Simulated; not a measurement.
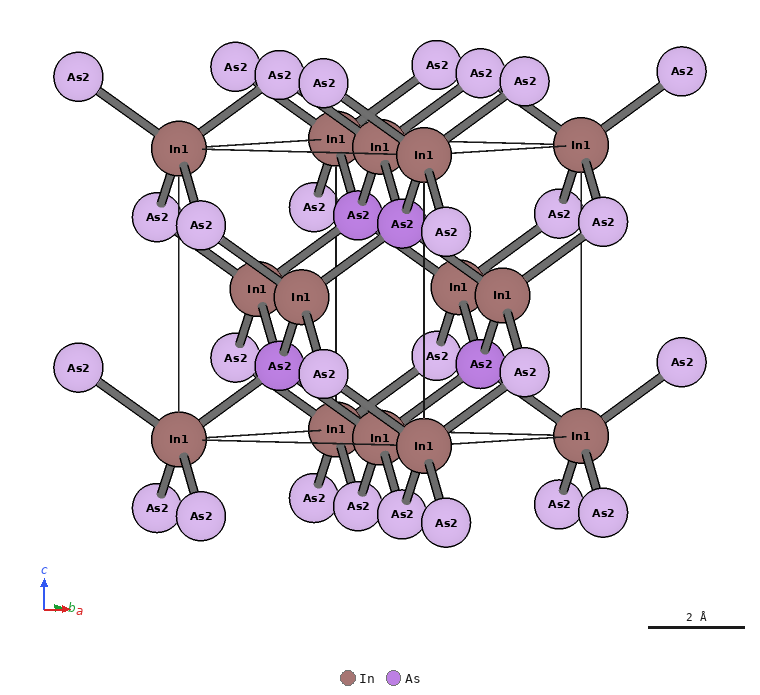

Fig. 1: The structure (ball-and-stick view of the cell 4 times as large as that of the calculation, set on its symmetry axes, seen at an oblique angle; neighbours outside the cell are drawn fainter; atoms are numbered from 1 in the order of the input). An atom can appear more than once, as a periodic image.

InAs: single-point calculation

- system: InAs (2 atoms in the cell)
- method: DFT r2SCAN, scalar-relativistic, plane waves, PAW, no spin polarisation

The structure derives from an entry of the Crystallography Open Database. It belongs to a series of runs on one base structure; here: band edges and mean potential of the bulk. Figures and captions count atoms from 1; the log counts them from 0 in places.

What the program printed
```
Engine: dft, x86_64-unknown-linux-gnu
Pseudopotentials: kind: paw
Pseudopotential: In, paw, valence charge 13, recommended cutoff 500 eV (meta_gga), In.paw
Pseudopotential: As, paw, valence charge 15, recommended cutoff 500 eV (meta_gga), As.paw
Functional definition: r2SCAN
  parameter k0 = 0.174
  parameter k1 = 0.065
  parameter a1 = 4.9479
  exchange = r2scan_x(k0 = k0, k1 = k1, a1 = a1)
  correlation = r2scan_c
Crystal: 2 atoms, lattice volume = 57.030 Å³
Basis set: ecut = 500 eV, 1459 PW (Γ), exchange–correlation on 128×128×128 points (64 copies of the dense FFT grid, shifted against one another)
Bands: 18, of which v1, the nominal top of the filled ones, is band 14 counted from 1 (13 counted from 0)
Symmetry: 24 space group operations
Space group: F-43m (ITA 216), of the structure as read, at distance tolerance 3.8e-5 Å
k-points: 47 of 1000 (time reversal used)
Non-local potential: In, projectors of the file, l = 0: 2, l = 1: 2, l = 2: 2, l = 3: 2
Non-local potential: As, projectors of the file, l = 0: 2, l = 1: 2, l = 2: 3, l = 3: 1
PAW form: soft (Blöchl's): semilocal exchange-correlation on the pseudo side does not see the compensation charge
PAW frozen core: In, regenerated for the run's functional (the file was generated under x = pbe(κ = 0.804, μ = 0.2195149727645171), c = pbe(β = 0.06672455060314922))
PAW frozen core: As, regenerated for the run's functional (the file was generated under x = pbe(κ = 0.804, μ = 0.2195149727645171), c = pbe(β = 0.06672455060314922))
PAW one-centre angular grid: In, 590 points (default); XC on 289 of its mesh's 2783 points in the sphere
PAW one-centre angular grid: As, 590 points (default); XC on 160 Gauss nodes
Initial density: superposition of atomic densities (neutral atoms: chi_scale 0, normalization atom), corrected by the library's trained network
Initial wavefunctions: pseudopotential atomic-orbital guess
Functional: x = r2scan, c = r2scan; τ floored in thin density (d = 2e-4 eV/Å³)
SCF iter   1: F=—  HF=-10477.172430 eV  |F-HF|=—  |Δ(HF+E_count)|=         —  Δρ=5.94e-3  dr2=1.14e-2  dr2_τ=7.51e-3  ethr=1.77e-3  ⟨swp⟩=6.0  Hψ=4229  notcnv=0
preconditioner: auto → none  [insulator: Δε(μ)=0.036 eV  Ē_g=15.395 eV  σ=0.010 eV  W_gap=0.99  n_scr=14 (ndim 8)  ℏωp=20.9 eV  f_vac=0.116  D(μ)=0.02/eV (n_scr^D=0)  ε∞_Penn≈2.8]
SCF iter   2: F=—  HF=-10477.178474 eV  |F-HF|=—  |Δ(HF+E_count)|=   6.04e-3  Δρ=1.70e-3  dr2=1.28e-3  dr2_τ=6.94e-5  ethr=4.09e-5  ⟨swp⟩=3.0  Hψ=2245  notcnv=0
SCF iter   3: F=—  HF=-10477.178787 eV  |F-HF|=—  |Δ(HF+E_count)|=   3.12e-4  Δρ=7.18e-4  dr2=1.78e-4  dr2_τ=3.72e-6  ethr=4.58e-6  ⟨swp⟩=2.3  Hψ=1106  notcnv=0
SCF iter   4: F=—  HF=-10477.178850 eV  |F-HF|=—  |Δ(HF+E_count)|=   6.28e-5  Δρ=6.72e-5  dr2=1.51e-6  dr2_τ=3.88e-8  ethr=6.37e-7  ⟨swp⟩=2.3  Hψ=1266  notcnv=0
SCF iter   5: F=—  HF=-10477.178850 eV  |F-HF|=—  |Δ(HF+E_count)|=   8.21e-7  Δρ=2.62e-5  dr2=8.69e-7  dr2_τ=8.97e-9  ethr=5.38e-9  ⟨swp⟩=2.0  Hψ=1505  notcnv=0
SCF iter   6: F=-10477.178850 eV  HF=-10477.178850 eV  |F-HF|=1.82e-9  |Δ(HF+E_count)|=   3.57e-7  Δρ=4.65e-6  dr2=1.59e-8  dr2_τ=4.49e-10  ethr=3.57e-10  ⟨swp⟩=3.0  Hψ=3357  notcnv=0
SCF 1 converged in 6 iterations: F = -10477.178850 eV  dr2 = 1.59e-8
  greatest PAW one-centre occupation: 0.999 electrons in one spin orbital (limit 2), on the As atom at site 1 (counted from 0), in its partial waves of l = 2
```

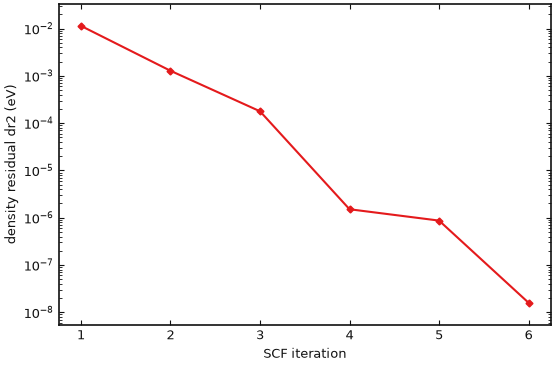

Fig. 2: Convergence of the self-consistent field: density residual dr2 against the SCF iteration. The residual falls at every step.

```
NSCF: frozen V_eff on 16 k-points
NSCF: frozen V_eff on 16 k-points
NSCF: frozen V_eff on 9 k-points
NSCF: frozen V_eff on 2 k-points
NSCF: frozen V_eff on 2 k-points
NSCF: frozen V_eff on 2 k-points
NSCF: frozen V_eff on 2 k-points
NSCF: frozen V_eff on 2 k-points
NSCF: frozen V_eff on 2 k-points
NSCF: frozen V_eff on 2 k-points
NSCF: frozen V_eff on 2 k-points
NSCF: frozen V_eff on 3 k-points
SCF converged after 6 iterations
Free energy (F): -10477.178850 eV
Harris-Foulkes:  -10477.178850 eV  (|F-HF|=1.82e-9)
Internal energy: -10477.178850 eV  (E = F + TS)
E sigma→0 (E₀):  -10477.178850 eV
Fermi energy:    7.242246 eV
--- Per-component energies (eV) ---
  E_band       = -340.362091
  E_kinetic    = 345.945135
  E_local      = -3320.085422  (includes V_loc(G=0)·N_el)
  E_nonlocal   = -302.033872
  E_hartree    = 1604.356679
  E_xc         = -274.687175
  E_vxc        = -190.420865  (∫ρ·V_xc dr)
  E_paw        = -6033.067676  (= ΣΔE_a)
  E_vpaw       = -94.234929  (= ΣTr[D̂ρ^β])
  E_aug_tail   = 0.000001  (compensation charges beyond the density's cutoff)
  E_vtau       = 11.756989  (kinetic-family band-sum trace: ∫τ·v_τ [+ j·A + Jᵃ·Aᵃ] dr)
  E_ewald      = -2497.114657
  E_core_change = -0.491862  (= ΣΔE_core)
  E_smearing   = -0.000000  (= −TS)
  E_closure    = -0.000000  (closes the sum)
  Σ components = -10477.178850   (vs F -10477.178850, Δ=0.00e0)
--- Forces (eV/Å), atoms counted from 1 ---
  atom   1  In    -0.00000000     0.00000000    -0.00000000
  atom   2  As     0.00000000    -0.00000000    -0.00000000
  max |Σ_I F_I| component: 2.29e-16 eV/Å
--- Stress (GPa, compression-positive) ---
       -0.040567       0.000000      -0.000000
        0.000000      -0.040567       0.000000
       -0.000000       0.000000      -0.040567
  P = ⅓ Tr σ = -0.0406 GPa (-0.406 kbar)
--- Band table (eV; the first three rows and the last of 47) ---
  k-point 0: bands = ["-28.3561", "-28.3561", "-28.3561", "-28.3470", "-28.3470", "-7.6323", "-7.6323", "-7.6323", "-7.5074", "-7.5074", "-4.8900", "7.2020", "7.2020", "7.2020", "7.2812", "11.4660", "11.4660", "11.4660"]
  k-point 1: bands = ["-28.3561", "-28.3561", "-28.3561", "-28.3469", "-28.3469", "-7.6447", "-7.6285", "-7.6285", "-7.5074", "-7.5074", "-4.7865", "5.7838", "7.0788", "7.0788", "8.3523", "11.5201", "11.6528", "11.6528"]
  k-point 2: bands = ["-28.3561", "-28.3560", "-28.3560", "-28.3469", "-28.3469", "-7.6757", "-7.6194", "-7.6194", "-7.5070", "-7.5070", "-4.4932", "4.2725", "6.7982", "6.7982", "8.7488", "12.0311", "12.0311", "12.1397"]
  k-point 46: bands = ["-28.3562", "-28.3559", "-28.3556", "-28.3469", "-28.3466", "-7.7880", "-7.5795", "-7.5597", "-7.5239", "-7.4972", "-2.8731", "1.5372", "4.3550", "4.4478", "11.1550", "11.3258", "13.3324", "14.0848"]
```

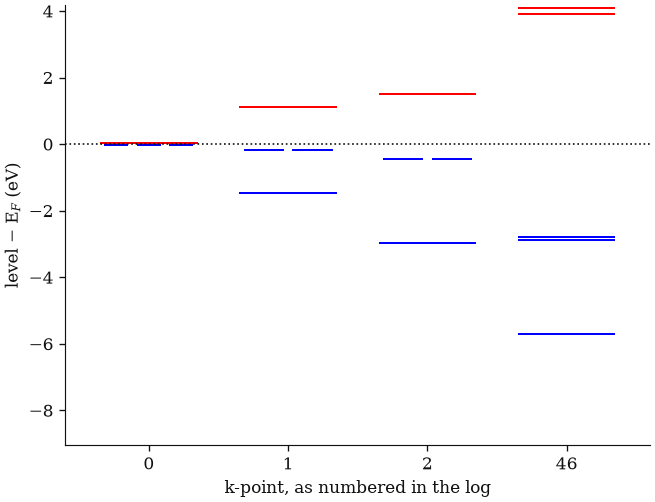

Fig. 3: Kohn–Sham levels near the Fermi level (dotted) at the few k-points that the log prints; levels within 0.02 eV of each other stand side by side. Among these points the highest filled and lowest empty levels are 0.08 eV apart, which is the gap on the mesh.

The run was set up as follows.

The input
```yaml
crystal:
  lattice:
    - [0.0, 3.0550854447, 3.0550854447]
    - [3.0550854447, 0.0, 3.0550854447]
    - [3.0550854447, 3.0550854447, 0.0]
  atoms:
    - { symbol: In, position: [0.0, 0.0, 0.0] }
    - { symbol: As, position: [0.75, 0.75, 0.75] }
basis:
  ecutwfc: 500
kpoints:
  mp_grid: { grid: [10, 10, 10] }
  band_path: { path: [VBM, CBM], npoints: 2 }
hamiltonian:
  xc: r2scan
scf:
  occupations: { method: gaussian, width: 0.01 }
output:
  forces: true
  stress: true
  eigenvalues: true
```

Launched with:
```bash
dft run input.yaml --threads 2 --pin off --max-ram 5120MiB --backend cpu --events-out ev --progress --plain --runs-dir out
```

Summary

```tsv
quantity	value
outcome	converged
space group (tolerance 0.01 Å)	F-43m (216)
electrons treated	28
free energy	−10477.1788 eV
Fermi energy	7.242 eV
gap on the k-point mesh	0.08 eV
gap on the band path	0.08 eV
pressure	−0.04 GPa
largest force (length of the vector)	under 0.001 eV/Å
hardware	2 threads of Intel Xeon (Granite Rapids), 32 GiB of memory available, shared host
wall time	4.3 s (CPU time 8 s)
peak memory	0.55 GiB
```
